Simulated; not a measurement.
# H3O (doublet): correlated methods under varied settings at distance H1–H2 along a hydrogen transfer = 0.962 Å

What do other methods and options give for H3O (doublet) at this geometry, and how long do they take?

Method: the settings change from run to run; program: unnamed code, Gaussian basis.

8 further runs of the same task are left out: 6 that didn't finish, 2 set aside as unsound or not needed.

**1. The system**

The geometry derives from fragments relaxed apart (PBE0/def2-TZVP) and kept rigid, so it is no stationary point. A hydrogen atom is moved between rigid fragments.

4 atoms, charge 0, spin multiplicity 2.

Atoms are counted from 1 here; the program's logs count them from 0.

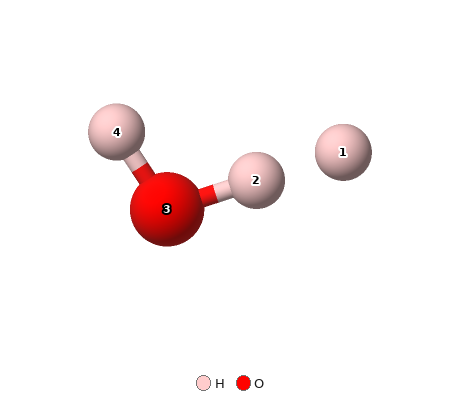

The structure; hydrogen pink, oxygen red; atoms are numbered from 1 in the order of the file.

**2. MRCISD+Q(relaxed)(1,4)/6-31G***

File in.yaml:

```yaml
crystal:
  periodic: [false, false, false]
  atoms:
    - {symbol: H, position_ang: [-1.809464, 0.049803, 0.000000]}
    - {symbol: H, position_ang: [-0.847464, 0.049803, 0.000000]}
    - {symbol: O, position_ang: [0.142536, 0.049803, 0.000000]}
    - {symbol: H, position_ang: [0.394395, -0.890147, 0.000000]}
basis:
  gaussian: {orbitals: "6-31G*"}
magnetization: {spin_polarized: false, initial_magnetization: 1}
correlation: {method: fic_mrcisd_q_relaxed, electrons: valence, active_space: {window: {electrons: 1, orbitals: 4}}}
```

Started as:

```bash
> dft run in.yaml --threads 1 --pin off --events-out ev --progress --plain --max-ram 2393MiB
```

Output, shortened:

```text
Functional definition: HF
  name "HF"
  cite "Fock, Z. Phys. 61, 126 (1930) doi:10.1007/BF01340294"
  parent pbe
[...]
221 factors; integrals over basis functions are off by at most 6.8e-4 eV
[...]
mean field -2080.70381249 eV, -76.4644547572 hartree, gradient 2.3e-6 eV, S^2 0.750000; 3 other end points of the search recorded, 0 dependent functions left out
reference -2080.70381249 eV, -76.4644547572 hartree; 6, 5 occupied and 15, 16 virtual orbitals, 221 factors
state -2080.70381249 eV, -76.4644547572 hartree
contracted CI cycle   1: correlation 0.00000000 eV, 0.0000000000 hartree, residual 2.43e1 eV
contracted CI cycle   2: correlation -5.19252768 eV, -0.1908218727 hartree, residual 3.33e0 eV
contracted CI cycle   3: correlation -5.33435598 eV, -0.1960339666 hartree, residual 8.64e-1 eV
contracted CI cycle   4: correlation -5.34494853 eV, -0.1964232356 hartree, residual 2.21e-1 eV
contracted CI cycle   5: correlation -5.34589483 eV, -0.1964580113 hartree, residual 8.65e-2 eV
contracted CI cycle   6: correlation -5.34602731 eV, -0.1964628801 hartree, residual 2.84e-2 eV
contracted CI cycle   7: correlation -5.34604255 eV, -0.1964634401 hartree, residual 9.29e-3 eV
contracted CI cycle   8: correlation -5.34604380 eV, -0.1964634861 hartree, residual 2.49e-3 eV
contracted CI cycle   9: correlation -5.34604391 eV, -0.1964634900 hartree, residual 7.31e-4 eV
state -2080.70381249 eV, -76.4644547572 hartree; corrected -2086.36084609 eV, -76.6723469076 hartree
WARN: 3 active orbitals are nearly empty or full. The corrections depend on them more than the energy does, and are more stable in an active space without them
Total energy: -2086.36084609 eV, -76.6723469076 hartree
```

Wall time 0.36 s (1 thread of AMD EPYC 9R45, shared host).

From the report: 4 determinants; active occupations 1.00, 0.00, 0.00, 0.00. The report marks this result as in doubt.

**3. CCSD/6-31G**

File in.yaml:

```yaml
crystal:
  periodic: [false, false, false]
  atoms:
    - {symbol: H, position_ang: [-1.809464, 0.049803, 0.000000]}
    - {symbol: H, position_ang: [-0.847464, 0.049803, 0.000000]}
    - {symbol: O, position_ang: [0.142536, 0.049803, 0.000000]}
    - {symbol: H, position_ang: [0.394395, -0.890147, 0.000000]}
basis:
  gaussian: {orbitals: 6-31G, fitting: {mean_field: def2-universal-jkfit}, point_charges: [{charge: 1.00, position_ang: [4.661, -0.934, 0.591]}]}
magnetization: {spin_polarized: true, initial_magnetization: 1}
hamiltonian: {xc: {name: r2SCAN}}
correlation: {method: ccsd, electrons: outside_noble_gas}
output: {forces: true}
```

Launched as before.

Output, shortened:

```text
Functional definition: r2SCAN
  name "r2SCAN"
  cite "Furness, Kaplan, Ning, Perdew & Sun, J. Phys. Chem. Lett. 11, 8208 (2020) doi:10.1021/acs.jpclett.0c02405"
  cite "Furness, Kaplan, Ning, Perdew & Sun, J. Phys. Chem. Lett. 11, 9248 (2020) doi:10.1021/acs.jpclett.0c03077"
  parent r2scan
[...]
131 factors; integrals over basis functions are off by at most 6.6e-2 eV
[...]
mean field -2090.70180116 eV, -76.8318740640 hartree, gradient 1.6e-6 eV, S^2 0.754033; 1 other end points of the search recorded, 0 dependent functions left out
1 core orbitals not correlated: weight in the atoms' cores, before any rotation towards them, 1.000 or more for the frozen orbitals, at most 0.000 for the correlated occupied ones
reference -2080.10589010 eV, -76.4424815149 hartree; 5, 4 occupied and 9, 10 virtual orbitals, 131 factors
second order -3.71350532 eV of doubles, -0.10436362 eV of singles
cycle   1  -3.80914355 eV  change    8.8e-3 eV  update   4.0e-2
[...]
cycle  10  -3.95329269 eV  change   -7.9e-7 eV  update   3.8e-6
[...]
Total energy: -2084.05918279 eV, -76.5877623415 hartree
Atom 0 at    -1.809464     0.049803     0.000000 Å, force    -2.689239    -0.055983    -0.001277 eV/Å
Atom 1 at    -0.847464     0.049803     0.000000 Å, force     0.171045     0.475353    -0.012571 eV/Å
Atom 2 at     0.142536     0.049803     0.000000 Å, force     2.397890    -0.027777     0.064942 eV/Å
Atom 3 at     0.394395    -0.890147     0.000000 Å, force     0.144166    -0.473136    -0.047304 eV/Å
Dipole moment:    -0.312498    -0.396619    -0.001271 e Å
```

It took 0.78 s on 1 thread of AMD EPYC 9R45, shared host.

From the report: ⟨S²⟩ of the determinant 0.754 (pure doublet: 0.75); correlation -3.9533 eV; T1 0.016; largest double amplitude 0.05. The orbitals are Kohn-Sham ones, so correlation energy and T1 don't compare with those on Hartree-Fock orbitals.

**4. HF/6-31G**

File in.yaml:

```yaml
crystal:
  periodic: [false, false, false]
  atoms:
    - {symbol: H, position_ang: [-1.809464, 0.049803, 0.000000]}
    - {symbol: H, position_ang: [-0.847464, 0.049803, 0.000000]}
    - {symbol: O, position_ang: [0.142536, 0.049803, 0.000000]}
    - {symbol: H, position_ang: [0.394395, -0.890147, 0.000000]}
basis:
  gaussian: {orbitals: 6-31G, point_charges: [{charge: -0.50, position_ang: [5.210, -0.080, -0.565]}]}
magnetization: {spin_polarized: false, initial_magnetization: 1}
hamiltonian: {xc: hf}
output: {forces: true, orbitals: {seedname: orbitals}}
```

Same command.

Output, shortened:

```text
Functional definition: HF
  name "HF"
  cite "Fock, Z. Phys. 61, 126 (1930) doi:10.1007/BF01340294"
  parent pbe
[...]
171 factors; integrals over basis functions are off by at most 5.7e-4 eV
[...]
mean field -2079.97462621 eV, -76.4376576557 hartree, gradient 2.8e-5 eV, S^2 0.750000; 0 other end points of the search recorded, 0 dependent functions left out
[...]
reference -2079.97462621 eV, -76.4376576557 hartree; 6, 5 occupied and 9, 10 virtual orbitals, 171 factors
Total energy: -2079.97462621 eV, -76.4376576557 hartree
Atom 0 at    -1.809464     0.049803     0.000000 Å, force    -3.063611    -0.019524    -0.000494 eV/Å
Atom 1 at    -0.847464     0.049803     0.000000 Å, force     2.317399     0.432306    -0.004982 eV/Å
Atom 2 at     0.142536     0.049803     0.000000 Å, force     0.418486    -1.346774     0.024808 eV/Å
Atom 3 at     0.394395    -0.890147     0.000000 Å, force     0.305141     0.962049    -0.016469 eV/Å
Dipole moment:    -0.264581    -0.434939    -0.000433 e Å
```

Wall time 0.09 s (1 thread of AMD EPYC 9R45, shared host).

**5. CCSDT(Q) on UHF/def2-SVP**

File in.yaml:

```yaml
crystal:
  periodic: [false, false, false]
  atoms:
    - {symbol: H, position_ang: [-1.809464, 0.049803, 0.000000]}
    - {symbol: H, position_ang: [-0.847464, 0.049803, 0.000000]}
    - {symbol: O, position_ang: [0.142536, 0.049803, 0.000000]}
    - {symbol: H, position_ang: [0.394395, -0.890147, 0.000000]}
basis:
  gaussian: {orbitals: def2-SVP}
magnetization: {spin_polarized: true, initial_magnetization: 1}
hamiltonian: {pseudopotentials: {relativity: none}}
correlation: {method: ccsdt_q, electrons: all, diis_vectors: 1}
accuracy: high
output: {forces: true}
```

The command is unchanged.

Output, shortened:

```text
Functional definition: HF
  name "HF"
  cite "Fock, Z. Phys. 61, 126 (1930) doi:10.1007/BF01340294"
  parent pbe
[...]
540 factors; integrals over basis functions are off by at most 3.1e-9 eV
[...]
mean field -2079.52473621 eV, -76.4211245033 hartree, gradient 1.4e-8 eV, S^2 0.763028; 3 other end points of the search recorded, 0 dependent functions left out
determinant -2079.52473621 eV, -76.4211245033 hartree, with singles and doubles -2085.59857183 eV, -76.6443338453 hartree
determinant -2076.65561636 eV, -76.3156862935 hartree, with singles and doubles -2082.26089152 eV, -76.5216763561 hartree
reference -2079.52473621 eV, -76.4211245033 hartree; 6, 5 occupied and 23, 24 virtual orbitals, 540 factors
second order -5.75636790 eV of doubles, -0.00000000 eV of singles
cycle   1  -5.90653162 eV  change   -1.5e-1 eV  update   4.8e-2
[...]
cycle  50  -6.18053841 eV  change  -3.4e-10 eV  update   1.0e-9
perturbative correction -0.01455895 eV, -0.0005350314 hartree
[...]
Total energy: -2085.71983357 eV, -76.6487901319 hartree
Atom 0 at    -1.809464     0.049803     0.000000 Å, force    -2.539311    -0.114585     0.000000 eV/Å
Atom 1 at    -0.847464     0.049803     0.000000 Å, force     0.808948    -0.057225    -0.000000 eV/Å
Atom 2 at     0.142536     0.049803     0.000000 Å, force     2.098032    -0.087332    -0.000000 eV/Å
Atom 3 at     0.394395    -0.890147     0.000000 Å, force    -0.367668     0.259142     0.000000 eV/Å
Dipole moment:    -0.174723    -0.329636    -0.000000 e Å
```

It took 67 s on 1 thread of AMD EPYC 9R45, shared host; peak memory 1.8 GiB.

From the report: ⟨S²⟩ of the determinant 0.763 (pure doublet: 0.75); correlation -6.1951 eV; T1 0.011; largest double amplitude 0.05.

**6. The runs in one table**

 † marks a result that the program doubts.

```csv
level,correlated,functions,energy (eV),time
"MRCISD+Q(relaxed)(1,4)/6-31G* †",valence,21,-2086.3608,0.36 s
"CCSD/6-31G (beside a point charge, on r2SCAN orbitals)",outside noble gas,15,-2084.0592,0.78 s
HF/6-31G (beside a point charge),,15,-2079.9746,0.09 s
CCSDT(Q) on UHF/def2-SVP,all,29,-2085.7198,67 s
```

**7. What came out**

| quantity | value |
| --- | --- |
| runs | 4 |
| quickest | HF/6-31G (beside a point charge), 0.09 s |
| slowest | CCSDT(Q) on UHF/def2-SVP, 67 s |

What this shows: Total energies in different bases, with other cores or another treatment of relativity can't be set against each other. CCSDT(Q) on UHF/def2-SVP took 745 times as long as HF/6-31G (beside a point charge); the jobs differ in more than the method.
